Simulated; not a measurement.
# H_i (bond centre, by P) in GaP (F-43m), charge +1

One charge state (+1) of a hydrogen interstitial in GaP (F-43m), run in a cell of 54 host atoms with 1 H put in.

Main program and level: unnamed code; plane-wave PAW DFT, r2SCAN and HSE06; relaxation and single points of a defect supercell at fixed charge in a uniform background.

### 1. The structure

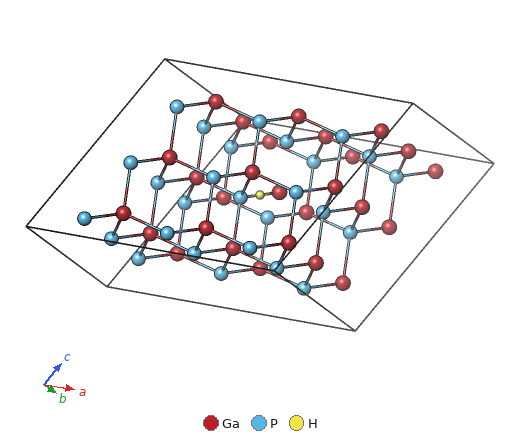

Start, viewed from a free direction; gallium red, phosphorus blue, hydrogen yellow.

The cell holds 55 atoms: 27 Ga, 27 P and 1 H. Cell: a = 11.565 Å, b = 11.565 Å, c = 11.565 Å, α = 60.0°, β = 60.0°, γ = 60.0°. It derives from GaP (space group F-43m). Nearest the centre at fractional (0.625, 0.625, 0.292): H55 at 0.00 Å, Ga51 at 1.18 Å, P26 at 1.18 Å, P28 at 2.97 Å, Ga49 at 2.97 Å, P44 at 2.97 Å, P32 at 2.97 Å, Ga45 at 2.97 Å. The cell carries charge +1.

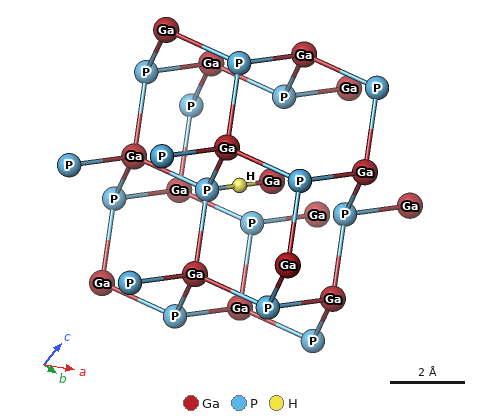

The atoms within 5 Å of the centre.

Structure file:

```xyz
55
Lattice="0.0000 8.1774 8.1774 8.1774 0.0000 8.1774 8.1774 8.1774 0.0000" Properties=species:S:1:pos:R:3 pbc="T T T"
Ga    0.0000    0.0000    0.0000
P     4.0887    4.0887    4.0887
Ga    2.7258    2.7258    0.0000
P     6.8145    6.8145    4.0887
Ga    5.4517    5.4517    0.0000
P     9.5404    9.5404    4.0887
Ga    2.7258    0.0000    2.7258
P     6.8145    4.0887    6.8145
Ga    5.4516    2.7258    2.7258
P     9.5403    6.8145    6.8145
Ga    8.1774    5.4517    2.7258
P    12.2662    9.5404    6.8145
Ga    5.4517    0.0000    5.4517
P     9.5404    4.0887    9.5404
Ga    8.1774    2.7258    5.4517
P    12.2662    6.8145    9.5404
Ga   10.9033    5.4517    5.4517
P    14.9920    9.5404    9.5404
Ga    0.0000    2.7258    2.7258
P     4.0887    6.8145    6.8145
Ga    2.7258    5.4516    2.7258
P     6.8145    9.5403    6.8145
Ga    5.4517    8.1774    2.7258
P     9.5404   12.2662    6.8145
Ga    2.7258    2.7258    5.4516
P     6.8145    6.8145    9.5403
Ga    5.4516    5.4516    5.4516
P     9.5403    9.5403    9.5403
Ga    8.1774    8.1774    5.4516
P    12.2662   12.2662    9.5403
Ga    5.4517    2.7258    8.1774
P     9.5404    6.8145   12.2662
Ga    8.1774    5.4516    8.1774
P    12.2662    9.5403   12.2662
Ga   10.9033    8.1774    8.1774
P    14.9920   12.2662   12.2662
Ga    0.0000    5.4517    5.4517
P     4.0887    9.5404    9.5404
Ga    2.7258    8.1774    5.4517
P     6.8145   12.2662    9.5404
Ga    5.4517   10.9033    5.4517
P     9.5404   14.9920    9.5404
Ga    2.7258    5.4517    8.1774
P     6.8145    9.5404   12.2662
Ga    5.4516    8.1774    8.1774
P     9.5403   12.2662   12.2662
Ga    8.1774   10.9033    8.1774
P    12.2662   14.9920   12.2662
Ga    5.4517    5.4517   10.9033
P     9.5404    9.5404   14.9920
Ga    8.1774    8.1774   10.9033
P    12.2662   12.2662   14.9920
Ga   10.9033   10.9033   10.9033
P    14.9920   14.9920   14.9920
H     7.4960    7.4960   10.2218
```

Screening for the image-charge correction: ε∞ = 10.68, ε0 = 12.72, computed on the host (DFPT, PBEsol).

The cell's shortest repeat is 11.6 Å.

### 2. Relaxation, r2SCAN

Each atom starts 0.05 Å or so off its site in a random direction: a symmetric start keeps its symmetry, and would miss off-centre moves and Jahn–Teller distortions. Forces are taken on a 2×2×2 shifted mesh. The cell holds 1 electron fewer than the neutral one, with a uniform background that keeps it neutral on the whole.

File qp1.relax/input.yaml:

```yaml
crystal:
  lattice:
    - [0.0, 2.7258125, 2.7258125]
    - [2.7258125, 0.0, 2.7258125]
    - [2.7258125, 2.7258125, 0.0]
  atoms:
    - { symbol: Ga, position: [0.0, 0.0, 0.0] }
    - { symbol: P, position: [0.75, 0.75, 0.75] }
  supercell: [3, 3, 3]
  defects: [{ interstitial: { symbol: H, position: [0.625, 0.625, 0.291667] } }]
total_charge: 1
basis:
  ecutwfc: 500
  xc_grid: 2
hamiltonian:
  xc: r2scan
  pseudopotentials: { kind: paw, paw: { folder: soft_1 } }
kpoints:
  mp_grid: { grid: [2, 2, 2], shift: [0.5, 0.5, 0.5] }
scf:
  occupations: { method: fixed }
  max_iter: 60
output:
  forces: true
  charged_corrections:
    epsilon: 10.68
    static_epsilon: 12.72
    defect_position: [0.625, 0.625, 0.291667]
relax:
  f_tol: 0.02
  max_steps: 60
  random_displacement: { amplitude: 0.05, seed: 174 }
checkpoint:
  write: "../qp1.relax.run"
  compress: false
  write_wavefunctions: true
  write_every: 100000
```

Run with:

```sh
> dft run input.yaml --threads 32 --pin off --max-ram 84787MiB --backend cuda --events-out ev --progress --plain --runs-dir out --max-vram 78GiB
```

Numbers of over 12 decimals in the logs are rounded to 6 here.

What it wrote:

```text
[... repeated set-up lines and file paths are left out, and long positions are rounded to six places ...]
Engine: dft, aarch64-unknown-linux-gnu
Pseudopotentials: kind: paw
Pseudopotential: Ga, paw, valence charge 13, recommended cutoff 500 eV (meta_gga), soft_1/Ga.paw
Pseudopotential: P, paw, valence charge 5, recommended cutoff 500 eV (meta_gga), soft_1/P.paw
Pseudopotential: H, paw, valence charge 1, recommended cutoff 500 eV (meta_gga), soft_1/H.paw
Functional definition: r2SCAN
  parameter k0 = 0.174
  parameter k1 = 0.065
  parameter a1 = 4.9479
  exchange = r2scan_x(k0 = k0, k1 = k1, a1 = a1)
  correlation = r2scan_c
[...]
Crystal: 55 atoms, lattice volume = 1093.658 Å³
Basis set: ecut = 500 eV, 27725 PW (Γ), exchange–correlation on 180×180×180 points (8 copies of the dense FFT grid, shifted against one another)
Bands: 298, of which v1, the nominal top of the filled ones, is band 243 counted from 1 (242 counted from 0)
Symmetry: 1 space group operations
k-points: 4 of 8 (time reversal used)
Non-local potential: Ga, projectors of the file, l = 0: 2, l = 1: 2, l = 2: 3, l = 3: 1
Non-local potential: P, projectors of the file, l = 0: 2, l = 1: 2, l = 2: 1
Non-local potential: H, projectors of the file, l = 0: 2, l = 1: 1
PAW form: soft (Blöchl's): semilocal exchange-correlation on the pseudo side does not see the compensation charge
PAW frozen core: Ga, regenerated for the run's functional (the file was generated under x = pbe(κ = 0.804, μ = 0.219515), c = pbe(β = 0.066725))
PAW frozen core: P, regenerated for the run's functional (the file was generated under x = pbe(κ = 0.804, μ = 0.219515), c = pbe(β = 0.066725))
PAW one-centre angular grid: Ga, 590 points (default); XC on 160 Gauss nodes
PAW one-centre angular grid: P, 302 points (default); XC on 160 Gauss nodes
PAW one-centre angular grid: H, 302 points (default); XC on 160 Gauss nodes
Initial density: superposition of atomic densities (chi_scale 0.1, normalization cell, long waves kept (reshape's long-wave potential 0.02 eV rms))
Initial wavefunctions: pseudopotential atomic-orbital guess
[...]
Functional: x = r2scan, c = r2scan; τ floored in thin density (d = 2e-4 eV/Å³)
SCF iter   1: F=—  HF=-122880.844128 eV  |Δ(HF+E_count)|=         —  Δρ=5.55e-2  dr2=2.13e1  dr2_τ=5.70e-1  Hψ=4140
preconditioner: auto → Resta (q_TF=auto, 2.383 Å⁻¹)  ε∞=3.8  [insulator: Δε(μ)=2.242 eV  Ē_g=14.847 eV  n_scr=258 (ndim 8)  ℏωp=24.8 eV  f_vac=0.000  ε∞_Penn≈3.8]
SCF iter   2: F=—  HF=-122879.316773 eV  |Δ(HF+E_count)|=    1.53e0  Δρ=3.06e-2  dr2=6.77e0  dr2_τ=4.66e-2  Hψ=2091
[...]
SCF iter   8: F=-122879.328456 eV  HF=-122879.328464 eV  |Δ(HF+E_count)|=   1.32e-5  Δρ=2.17e-5  dr2=4.58e-6  dr2_τ=6.97e-8  Hψ=5096
SCF 1 converged in 8 iterations: F = -122879.328456 eV  dr2 = 4.58e-6
  greatest PAW one-centre occupation: 0.994 electrons in one spin orbital (limit 2), on the Ga atom at site 50 (counted from 0), in its partial waves of l = 2
relax step   1: F+E_penalty+E_count = -122879.32845600 eV  Δ(F+E_penalty+E_count) = +0.000e0 eV  max|allowed force component| = 1.066e1 eV/Å  Δτ_max = 0.0000 Å  (8 SCF iters, dr2 threshold 1.00e-5 eV, accepted)
[... the SCF cycles and remarks between the steps are left out from here to the last step ...]
relax step   2: F+E_penalty+E_count = -122883.34312931 eV  Δ(F+E_penalty+E_count) = -4.015e0 eV  max|allowed force component| = 5.126e0 eV/Å  Δτ_max = 0.1665 Å  (6 SCF iters, dr2 threshold 1.00e-4 eV, accepted)
relax step   3: F+E_penalty+E_count = -122884.78167116 eV  Δ(F+E_penalty+E_count) = -1.439e0 eV  max|allowed force component| = 2.631e0 eV/Å  Δτ_max = 0.2000 Å  (6 SCF iters, dr2 threshold 1.00e-4 eV, accepted)
relax step   4: F+E_penalty+E_count = -122885.38278328 eV  Δ(F+E_penalty+E_count) = -6.011e-1 eV  max|allowed force component| = 8.036e-1 eV/Å  Δτ_max = 0.1536 Å  (6 SCF iters, dr2 threshold 1.00e-4 eV, accepted)
relax step   5: F+E_penalty+E_count = -122885.49256971 eV  Δ(F+E_penalty+E_count) = -1.098e-1 eV  max|allowed force component| = 2.182e-1 eV/Å  Δτ_max = 0.1789 Å  (6 SCF iters, dr2 threshold 6.02e-5 eV, accepted)
relax step   6: F+E_penalty+E_count = -122885.50623500 eV  Δ(F+E_penalty+E_count) = -1.367e-2 eV  max|allowed force component| = 1.001e-1 eV/Å  Δτ_max = 0.0440 Å  (6 SCF iters, dr2 threshold 3.51e-6 eV, accepted)
relax step   7: F+E_penalty+E_count = -122885.50744320 eV  Δ(F+E_penalty+E_count) = -1.208e-3 eV  max|allowed force component| = 6.862e-3 eV/Å  Δτ_max = 0.0190 Å  (5 SCF iters, dr2 threshold 7.39e-7 eV, accepted)
[...]
SCF iter   3: F=-122885.507444 eV  HF=-122885.507444 eV  |Δ(HF+E_count)|=   2.44e-8  Δρ=1.99e-6  dr2=5.12e-8  dr2_τ=5.77e-10  Hψ=3476
SCF 8 converged in 3 iterations: F = -122885.507444 eV  dr2 = 5.12e-8
relax step   8: F+E_penalty+E_count = -122885.50744352 eV  Δ(F+E_penalty+E_count) = -3.195e-7 eV  max|allowed force component| = 6.894e-3 eV/Å  Δτ_max = 0.0000 Å  (3 SCF iters, accepted)
[...]
NSCF: frozen V_eff on 4 k-points
the band table was solved once a step of the walk had ended and its energy, with any forces and stress, was formed, with the checks that follow a solve (5735 applications of the Hamiltonian). They found nothing against the state; [...]
[...]
iter 1 solved again at ethr=1.06e-11 eV; its pass at ethr=3.10e-3 eV (dr2=5.15e-8 eV) is discarded
SCF iter   1: F=—  HF=-122885.507444 eV  |Δ(HF+E_count)|=         —  Δρ=1.99e-6  dr2=5.12e-8  dr2_τ=5.78e-10  Hψ=4441
[...]
SCF iter   2: F=-122885.507444 eV  HF=-122885.507444 eV  |Δ(HF+E_count)|=   1.53e-8  Δρ=1.29e-6  dr2=2.33e-8  dr2_τ=2.35e-10  Hψ=3152
SCF 9 converged in 2 iterations: F = -122885.507444 eV  dr2 = 2.33e-8
[...]
NSCF: frozen V_eff on 4 k-points
the band table was solved once a step of the walk had ended and its energy, with any forces and stress, was formed, with the checks that follow a solve (4282 applications of the Hamiltonian). They found nothing against the state; [...]
SCF converged after 2 iterations
Free energy (F): -122885.507444 eV
Harris-Foulkes:  -122885.507444 eV  (|F-HF|=1.00e-8)
Internal energy: -122885.507444 eV  (E = F + TS)
E sigma→0 (E₀):  -122885.507444 eV
Fermi energy:    6.752990 eV
--- Per-component energies (eV) ---
  E_band       = -1835.247138
  E_kinetic    = 4869.407758
  E_local      = -45415.261876  (includes V_loc(G=0)·N_el)
  E_nonlocal   = -1594.890712
  E_hartree    = 27548.973222
  E_xc         = -3396.635205
  E_vxc        = -3327.258705  (∫ρ·V_xc dr)
  E_paw        = -69472.204444  (= ΣΔE_a)
  E_vpaw       = -11624.521312  (= ΣTr[D̂ρ^β])
  E_aug_tail   = 0.000752  (compensation charges beyond the density's cutoff)
  E_vtau       = 159.329864  (kinetic-family band-sum trace: ∫τ·v_τ [+ j·A + Jᵃ·Aᵃ] dr)
  E_ewald      = -35404.811434
  E_core_change = -20.085504  (= ΣΔE_core)
  E_smearing   = -0.000000  (= −TS)
  E_closure    = 0.000000  (closes the sum)
  E_deformation_potential = 13.489210  (in the stress; not in F)
  Σ components = -122885.507444   (vs F -122885.507444, Δ=0.00e0)
--- Forces (eV/Å), atoms counted from 1 ---
  atom   1  Ga    -0.00005497    -0.00080724    -0.00152675
  atom   2  P      0.00036265    -0.00013315     0.00039209
  [... 4 atoms left out ...]
  [... 49 more lines of this table ...]
  max |Σ_I F_I| component: 3.26e-4 eV/Å
--- Charged-cell corrections in eV (Makov–Payne, q = +1.000 e, ε = 12.720) ---
  F (periodic)     = -122885.507444  (uncorrected; the corrections below are reported, never added to it)
  E_corr1          = +0.158677  (monopole, q²α_M/2εL)
  F Makov-Payne    = -122885.348767  (F + E_corr1; no measured alignment; for a localised charge, not one spread in a band: unchecked)
  no potential alignment in this run, which stands beside a crystal: run the host's input off dft write-host-input, and read the two finished runs by dft place-levels (neither reads a slab, a wire or a sheet, whose cell leaves a vacuum)
--- Band table (eV) ---
  k-point 0: bands = ["-8.7966", "-8.6531", "-8.6524", "-8.5879", "-8.5873", "-8.2428", "-8.2002", "-8.1998", "-8.1913", "-8.1892", [... rest cut ...]
  k-point 1: bands = ["-8.7965", "-8.6531", "-8.6524", "-8.5879", "-8.5873", "-8.2432", "-8.2039", "-8.2002", "-8.1913", "-8.1899", [... rest cut ...]
--- Relaxed structure (8 steps of the walk, 8 accepted, 0 SCFs on fresh bases) ---
  F+E_penalty+E_count = -122885.50744352 eV   max|allowed force component| = 6.894e-3 eV/Å
  atoms:
    - { symbol: Ga, position: [0.000241, 0.000642, 0.000214] }
    - { symbol: P, position: [0.249445, 0.249604, 0.249611] }
    [... 4 atoms left out ...]
  [... 49 more lines of this table ...]
```

Elapsed: 12 s, on 1 × NVIDIA GB200 with 32 threads of Arm Neoverse V2, shared host; peak memory 3.1 GiB; 46 s of CPU time.

Relaxation path:

```tsv
step	energy less that of the first step (eV)	largest force component (eV/Å)
1	0.0000	10.6581
2	-4.0147	5.1257
3	-5.4532	2.6312
4	-6.0543	0.8036
5	-6.1641	0.2182
6	-6.1778	0.1001
7	-6.1790	0.0069
8	-6.1790	0.0069
```

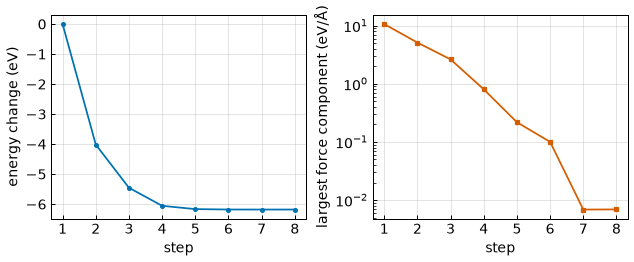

Energy and largest force along the relaxation.

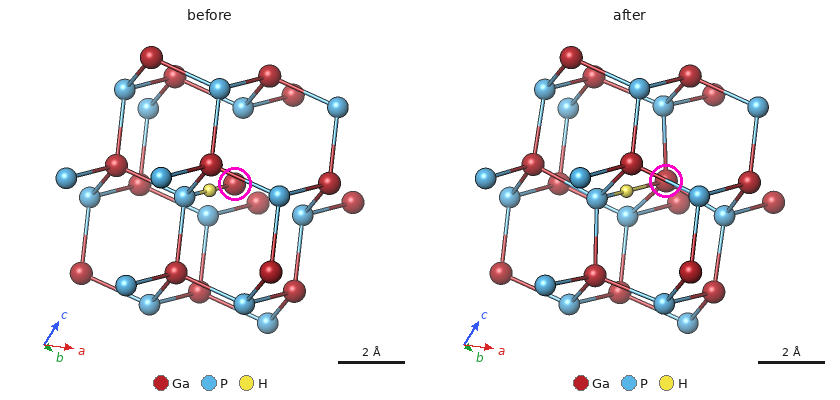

Before and after: the atoms that start within 5 Å of the centre. Ga51, which moves most, is ringed if it is among them.

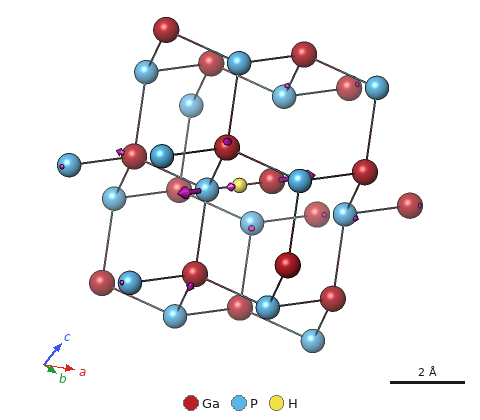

Displacements in the relaxation from the typed sites near the centre, exaggerated, the mean shift taken out; the longest in the cell stands for 0.56 Å.

The atoms that moved most (Å, from the sites as typed, ahead of the random displacement, the mean shift of all atoms taken out):

```tsv
atom	dx	dy	dz	length
Ga51	0.320	0.322	0.320	0.555
P26	-0.201	-0.203	-0.202	0.350
H55	-0.052	-0.081	-0.060	0.114
Ga33	0.035	-0.069	-0.069	0.104
Ga49	-0.068	-0.068	0.036	0.102
Ga45	-0.065	0.039	-0.065	0.099
P44	-0.028	0.041	0.040	0.064
P28	0.040	0.042	-0.027	0.064
```

The largest force component ends at 0.0069 eV/Å, within the tolerance of 0.02 eV/Å. The energy fell by 6.18 eV, counted from the randomly displaced start.

Neighbours of H55 at the end:

```tsv
atom	distance (Å)
P26	1.419
Ga51	1.847
Ga33	2.989
Ga49	2.996
Ga45	3.012
P32	3.093
P28	3.111
P44	3.119
```

(Part 1 of 2 ends here.)

[Logs are printed without paths, hosts, clocks, repeated set-up lines and the standing remarks that a program may print on its own settings, such as how far it seeks lower states.]

[Hosts, paths, dates, database ids (printed as entryN), source tags and the programs' standing remarks are cut or masked in the printed files.]

[A defect's name tells the site on which it was built; relaxed atoms can leave that site.]

[For some hosts the program warned that the k-mesh of the response run may be too coarse for force constants and the static dielectric constant; such warnings are not shown here.]
